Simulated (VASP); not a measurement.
## Ta2Se under strain

Aim: follow the pressure of Ta2Se through compression, expansion and shear. All runs use PBEsol. Left out of this account: 1 further run (fields: a reference on another mesh). The start is a cell from a database of measured crystal structures.

Method: PBEsol; plane waves and PAW (Ta_pv, Se), in VASP 6.6.1.

### 1. Starting point

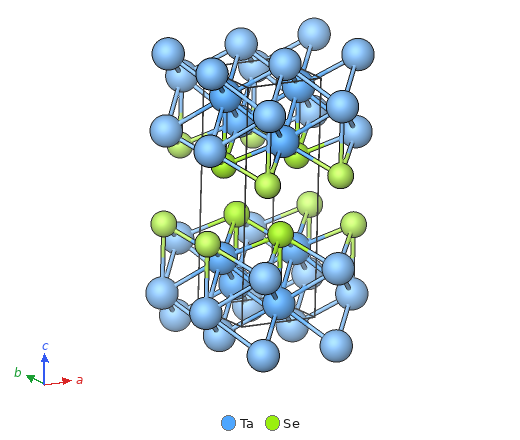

The starting structure, seen slightly off an axis (tantalum blue, selenium green). Some periodic images of atoms are drawn too.

As a file:

```xyz
6
Lattice="3.3750 0.0000 0.0000 0.0000 3.3750 0.0000 0.0000 0.0000 9.8320" Properties=species:S:1:pos:R:3 pbc="T T T"
Ta    1.6875    0.0000    7.4261
Ta    0.0000    1.6875    2.4059
Ta    1.6875    0.0000    0.7630
Ta    0.0000    1.6875    9.0690
Se    1.6875    0.0000    3.6034
Se    0.0000    1.6875    6.2286
```

### 2. Bands, cell as listed

Levels along the symmetry lines show where the bands peak and cross; KPOINTS_OPT computes them in the converged potential. PBEsol restores the gradient expansion of exchange and is tuned for the cells of solids.

INCAR

```
SYSTEM = Ta2Se
PREC = Accurate
ENCUT = 400
EDIFF = 1E-06
NELM = 100
ISMEAR = -1
SIGMA = 0.05
LREAL = .FALSE.
ALGO = Normal
GGA = PS
NBANDS = 44
LASPH = .TRUE.
LORBIT = 11
LWAVE = .FALSE.
LCHARG = .FALSE.
KPAR = 4
```

POSCAR

```
Ta2Se
1.0
    3.3750000000      0.0000000000      0.0000000000
    0.0000000000      3.3750000000      0.0000000000
    0.0000000000      0.0000000000      9.8320000000
Ta Se
4 2
Direct
    0.5000000000      0.0000000000      0.7553000000
    0.0000000000      0.5000000000      0.2447000000
    0.5000000000      0.0000000000      0.0776000000
    0.0000000000      0.5000000000      0.9224000000
    0.5000000000      0.0000000000      0.3665000000
    0.0000000000      0.5000000000      0.6335000000
```

KPOINTS

```
Automatic mesh
0
Gamma
9 9 3
0 0 0
```

KPOINTS_OPT

```
Line mode
16
Line-mode
Reciprocal
  0.00000000   0.00000000   0.00000000 GAMMA
  0.00000000   0.50000000   0.00000000 X

  0.00000000   0.50000000   0.00000000 X
  0.50000000   0.50000000   0.00000000 M

  0.50000000   0.50000000   0.00000000 M
  0.00000000   0.00000000   0.00000000 GAMMA

  0.00000000   0.00000000   0.00000000 GAMMA
  0.00000000   0.00000000   0.50000000 Z

  0.00000000   0.00000000   0.50000000 Z
  0.00000000   0.50000000   0.50000000 R

  0.00000000   0.50000000   0.50000000 R
  0.50000000   0.50000000   0.50000000 A

  0.50000000   0.50000000   0.50000000 A
  0.00000000   0.00000000   0.50000000 Z

  0.00000000   0.50000000   0.00000000 X
  0.00000000   0.50000000   0.50000000 R

  0.50000000   0.50000000   0.00000000 M
  0.50000000   0.50000000   0.50000000 A
```

The projector-augmented-wave data sets are Ta_pv and Se (PBE family, release 64).

The run is started by

```
> mpirun -np 4 vasp_std
```

The program printed:

```text
[banner, memory and clock lines left out]
running    4 mpi-ranks, on    1 nodes
 distrk:  each k-point on    1 cores,    4 groups
 distr:  one band on    1 cores,    1 groups

 POSCAR found type information on POSCAR TaSe
 POSCAR found :  2 types and       6 ions
|                                                                             |
|               ----> ADVICE to this user running VASP <----                  |
|                                                                             |
|     You enforced a specific xc type in the INCAR file but a different       |
|     [... a line on the potential file left out ...]
|     I HOPE YOU KNOW WHAT YOU ARE DOING!                                     |
|                                                                             |

 LDA part: xc-table for (Slater+PW92), standard interpolation
 POSCAR, INCAR and KPOINTS ok, starting setup
 FFT: planning ... GRIDC
 FFT: planning ... GRID_SOFT
 FFT: planning ... GRID
 WAVECAR not read
 entering main loop
       N       E                     dE             d eps       ncg     rms          rms(c)
DAV:   1     0.461765870698E+03    0.46177E+03   -0.25272E+04  2648   0.104E+03
DAV:   2    -0.417876836066E+02   -0.50355E+03   -0.48378E+03  2992   0.339E+02
DAV:   3    -0.645116905662E+02   -0.22724E+02   -0.22154E+02  3188   0.694E+01
DAV:   4    -0.648764405054E+02   -0.36475E+00   -0.36264E+00  3080   0.863E+00
DAV:   5    -0.648801902854E+02   -0.37498E-02   -0.37473E-02  3060   0.856E-01    0.297E+01
DAV:   6    -0.621237430727E+02    0.27564E+01   -0.12951E+01  3100   0.236E+01    0.143E+01
DAV:   7    -0.617055684121E+02    0.41817E+00   -0.92273E+00  3240   0.125E+01    0.835E+00
DAV:   8    -0.607708969720E+02    0.93467E+00   -0.28195E+00  3096   0.103E+01    0.987E-01
DAV:   9    -0.607814917312E+02   -0.10595E-01   -0.19571E-01  3028   0.211E+00    0.558E-01
DAV:  10    -0.607802625634E+02    0.12292E-02   -0.59205E-03  3224   0.407E-01    0.208E-01
DAV:  11    -0.607799521808E+02    0.31038E-03   -0.11439E-03  3272   0.162E-01    0.894E-02
DAV:  12    -0.607799426795E+02    0.95013E-05   -0.18732E-04  3064   0.779E-02    0.223E-02
DAV:  13    -0.607799401751E+02    0.25044E-05   -0.29247E-05  3104   0.288E-02    0.130E-02
DAV:  14    -0.607799378782E+02    0.22969E-05   -0.46728E-06  2620   0.120E-02    0.251E-03
DAV:  15    -0.607799379699E+02   -0.91680E-07   -0.37692E-07  1504   0.324E-03
   1 F= -.60779938E+02 E0= -.60765534E+02  d E =-.288089E-01
 Start KPOINTS_OPT (optional k-point list driver)
k-point batch [1-30\144]
       N       E                     dE             ncg
DAV:   1    -0.322140255626E+04   -0.38752E+05     2648
DAV:   2    -0.181755461351E+05   -0.14954E+05     3000
DAV:   3    -0.188567876008E+05   -0.68124E+03     3204
DAV:   4    -0.188686704359E+05   -0.11883E+02     3080
DAV:   5    -0.188688210454E+05   -0.15061E+00     3100
DAV:   6    -0.188688242688E+05   -0.32234E-02     3144
DAV:   7    -0.188688243592E+05   -0.90376E-04     3132
DAV:   8    -0.188688243614E+05   -0.22160E-05     2460
DAV:   9    -0.188688243616E+05   -0.15540E-06     1864
[...]
k-point batch [121-144\144]
       N       E                     dE             ncg
DAV:   1     0.620503088711E+04   -0.47028E+05     2160
DAV:   2    -0.562851604842E+04   -0.11834E+05     2384
DAV:   3    -0.615051067905E+04   -0.52199E+03     2612
DAV:   4    -0.615845623436E+04   -0.79456E+01     2544
DAV:   5    -0.615853688012E+04   -0.80646E-01     2484
DAV:   6    -0.615853830038E+04   -0.14203E-02     2576
DAV:   7    -0.615853833054E+04   -0.30161E-04     2504
DAV:   8    -0.615853833130E+04   -0.76552E-06     2000
```

Elapsed: 64 s, on 4 MPI ranks of Intel Xeon Platinum 8375C at 2.90GHz (Ice Lake), shared host; peak memory 1.1 GiB.

Lines that name or quote the potential files are left out of all logs, and their timing lines are given in words.

OUTCAR, selected parts (step 2):

```text
ion  position               nearest neighbor table
   1  0.500  0.000  0.755-   6 2.67   6 2.67   6 2.67   6 2.67   4 2.90   4 2.90   4 2.90   4 2.90
                             3 3.17
   2  0.000  0.500  0.245-   5 2.67   5 2.67   5 2.67   5 2.67   3 2.90   3 2.90   3 2.90   3 2.90
                             4 3.17
   3  0.500  0.000  0.078-   4 2.83   4 2.83   4 2.83   4 2.83   5 2.84   2 2.90   2 2.90   2 2.90
                             2 2.90   1 3.17
   4  0.000  0.500  0.922-   3 2.83   3 2.83   3 2.83   3 2.83   6 2.84   1 2.90   1 2.90   1 2.90
                             1 2.90   2 3.17
   5  0.500  0.000  0.367-   2 2.67   2 2.67   2 2.67   2 2.67   3 2.84
   6  0.000  0.500  0.633-   1 2.67   1 2.67   1 2.67   1 2.67   4 2.84

  LATTYP: Found a simple tetragonal cell.
 ALAT       =     3.3750000000
 C/A-ratio  =     2.9131851852

 Subroutine GETGRP returns: Found 16 space group operations
 (whereof  8 operations were pure point group operations)

The static configuration has the point symmetry D_2d.
 The point group associated with its full space group is D_4h.

 Found     30 irreducible k-points:

   k-points           NKPTS =     30   k-points in BZ     NKDIM =     30   number of bands    NBANDS=     44

   dimension x,y,z NGX =    24 NGY =   24 NGZ =   64
   dimension x,y,z NGXF=    48 NGYF=   48 NGZF=  128

   ENCUT  =  400.0 eV  29.40 Ry    5.42 a.u.   5.50  5.50 16.03*2*pi/ulx,y,z

   NELECT =      56.0000    total number of electrons

 k-points in reciprocal lattice and weights: Automatic mesh
   0.00000000  0.00000000  0.00000000       0.004
   0.11111111  0.00000000  0.00000000       0.016
   0.22222222  0.00000000  0.00000000       0.016
   0.33333333  0.00000000  0.00000000       0.016
   0.44444444  0.00000000  0.00000000       0.016
   0.11111111  0.11111111  0.00000000       0.016
   0.22222222  0.11111111  0.00000000       0.033
   0.33333333  0.11111111  0.00000000       0.033
   0.44444444  0.11111111  0.00000000       0.033
[...]
0.44444444  0.33333333  0.33333333       0.066
   0.44444444  0.44444444  0.33333333       0.033

 average (electrostatic) potential at core
       1 -36.6775       2 -36.6775       3 -35.7603       4 -35.7603       5 -53.1592
       6 -53.1592

 E-fermi :   6.2929

 k-point     1 :       0.0000    0.0000    0.0000
  band No.  band energies     occupation
    ...
     22       3.1443      2.00000
     23       3.6988      2.00000
     24       3.6988      2.00000
     25       5.0476      2.00000
     26       6.1545      1.88173
     27       6.4603      0.06789
     28       6.4603      0.06789
     29       6.6824      0.00083
     30       6.6824      0.00083
     31       6.9595      0.00000
    ...

 k-point     2 :       0.1111    0.0000    0.0000
  band No.  band energies     occupation
    ...
     24       3.8407      2.00000
     25       5.2515      2.00000
     26       5.9860      1.99569
     27       6.0244      1.99072
     28       6.3076      0.85418
     29       6.3870      0.26433
     30       6.5810      0.00626
     31       7.0106      0.00000
     32       7.7885      0.00000
     33       7.9456      0.00000
    ...

 k-point     3 :       0.2222    0.0000    0.0000
  band No.  band energies     occupation
    ...
     24       4.3116      2.00000
     25       5.0237      2.00000
     26       5.1888      2.00000
     27       5.8580      1.99967
     28       6.0873      1.96774
     29       6.3959      0.22584
     30       6.9688      0.00000
     31       6.9795      0.00000
     32       7.2285      0.00000
     33       7.6036      0.00000
    ...

  Total       -1.8258194     -1.8258194     -1.9208883      0.0000000      0.0000000     -0.0000000
  in kB      -26.1203495    -26.1203495    -27.4804136      0.0000000      0.0000000     -0.0000000
  external PRESSURE =     -26.5737042 kB  Pullay stress =       0.0000000 kB

  energy-cutoff  :      400.00
  volume of cell :      111.99
      direct lattice vectors                 reciprocal lattice vectors
     3.375000000  0.000000000  0.000000000     0.296296296  0.000000000  0.000000000
     0.000000000  3.375000000  0.000000000     0.000000000  0.296296296  0.000000000
     0.000000000  0.000000000  9.832000000     0.000000000  0.000000000  0.101708706

 POSITION                                       TOTAL-FORCE (eV/Angst)
 -----------------------------------------------------------------------------------
      1.68750      0.00000      7.42611        -0.000000      0.000000      0.217531
      0.00000      1.68750      2.40589         0.000000      0.000000     -0.217531
      1.68750      0.00000      0.76296         0.000000      0.000000     -0.142553
      0.00000      1.68750      9.06904        -0.000000     -0.000000      0.142553
      1.68750      0.00000      3.60343         0.000000      0.000000     -0.105133
      0.00000      1.68750      6.22857        -0.000000      0.000000      0.105133
 -----------------------------------------------------------------------------------
    total drift:                                0.000000      0.000000      0.000000

  FREE ENERGIE OF THE ION-ELECTRON SYSTEM (eV)
  ---------------------------------------------------
  free  energy   TOTEN  =       -60.7799379699 eV

  energy  without entropy=      -60.7511290536  energy(sigma->0) =      -60.76553351

 total charge
# of ion       s       p       d       tot
------------------------------------------
    1        0.318   6.155   2.390   8.863
    2        0.318   6.155   2.390   8.863
    3        0.353   6.179   2.398   8.930
    4        0.353   6.179   2.398   8.930
    5        1.466   2.355   0.075   3.896
    6        1.466   2.355   0.075   3.896
--------------------------------------------------
tot          4.273  29.378   9.728  43.379

[... 3 further parts left out ...]
```

The k-mesh is coarse for a metal. Spin-orbit coupling is off here; with elements this heavy it splits and shifts levels by tenths of an eV or more. The PAW data sets were made with PBE, which is usual practice but a small mismatch for other functionals. At this level the cell is under a tension of 2.7 GPa, so at these settings it is away from equilibrium.

This step gave:

- SCF cycles: 15
- electrons: 56
- bands: 44
- irreducible k-points: 30
- symmetry operations: 16
- free energy (TOTEN): -60.7799 eV
- energy at zero smearing: -60.7655 eV
- Fermi energy: 6.293 eV
- pressure: -2.657 GPa
- metallic: yes

Electronic bands along the path, in eV, zero at the Fermi level; # counts the bands kept:

```csv
point,#11,#12,#13,#14,#15,#16,#17,#18
Γ,-1.25,-0.14,0.17,0.17,0.39,0.39,0.67,1.24
X,-1.38,-1.38,-1.19,-1.19,0.56,0.56,1.25,1.25
M,-1.91,-1.91,-0.38,-0.38,1.28,1.28,2.75,2.75
Γ,-1.25,-0.14,0.17,0.17,0.39,0.39,0.67,1.24
Z,-1.20,-0.14,0.17,0.17,0.37,0.37,0.66,0.87
R,-1.43,-1.43,-1.01,-1.01,0.76,0.76,1.49,1.49
A,-1.91,-1.91,-0.35,-0.35,0.72,0.72,2.81,2.81
Z,-1.20,-0.14,0.17,0.17,0.37,0.37,0.66,0.87
jump to X,-1.38,-1.38,-1.19,-1.19,0.56,0.56,1.25,1.25
R,-1.43,-1.43,-1.01,-1.01,0.76,0.76,1.49,1.49
jump to M,-1.91,-1.91,-0.38,-0.38,1.28,1.28,2.75,2.75
A,-1.91,-1.91,-0.35,-0.35,0.72,0.72,2.81,2.81
```

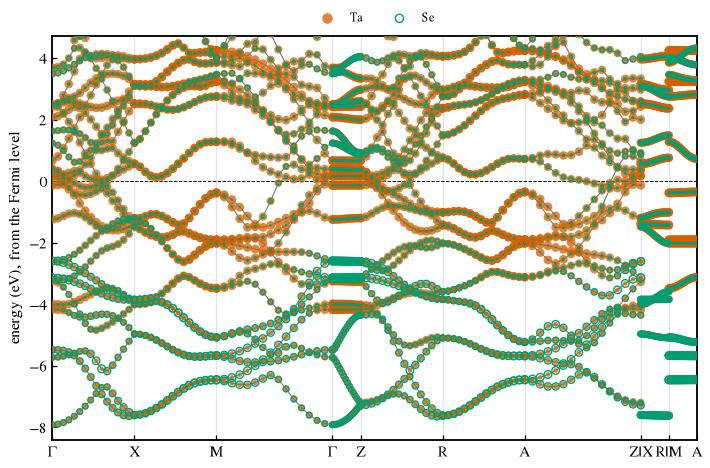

Electronic bands along the path; dots are coloured as in the legend, and their area grows with the weight.

Force by atom:

```csv
atom,x (eV/Å),y (eV/Å),z (eV/Å),size
Ta1,0.000,0.000,0.218,0.218
Ta2,0.000,0.000,-0.218,0.218
Ta3,0.000,0.000,-0.143,0.143
Ta4,0.000,0.000,0.143,0.143
Se5,0.000,0.000,-0.105,0.105
Se6,0.000,0.000,0.105,0.105
```

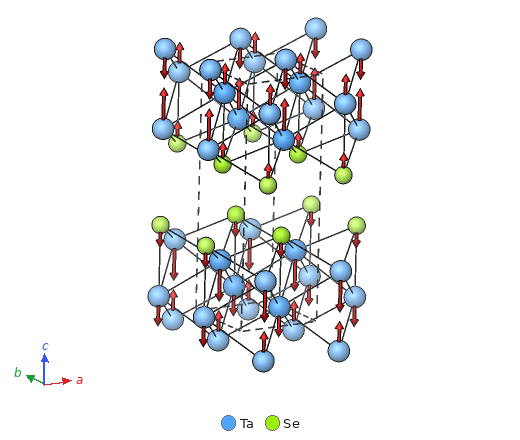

Force as arrows, the longest 0.218 eV/Å. Some periodic images of atoms are drawn too.

There is no gap at this level.

[end of part 1 of 4]

[Lines on the potential files, build, host, timing and source positions are cut from VASP's logs without a mark.]

[Logs are printed without paths, hosts, clocks, repeated set-up lines and the standing remarks that a program may print on its own settings, such as how far it seeks lower states.]

[Hosts, paths, dates, database ids (printed as entryN), source tags and the programs' standing remarks are cut or masked in the printed files.]

[A measured line is paired with the nearest computed mode of its activity, which favours agreement.]

[In band tables of VASP the shares of atoms and orbitals are scaled to a sum of 1 inside the atoms' spheres.]
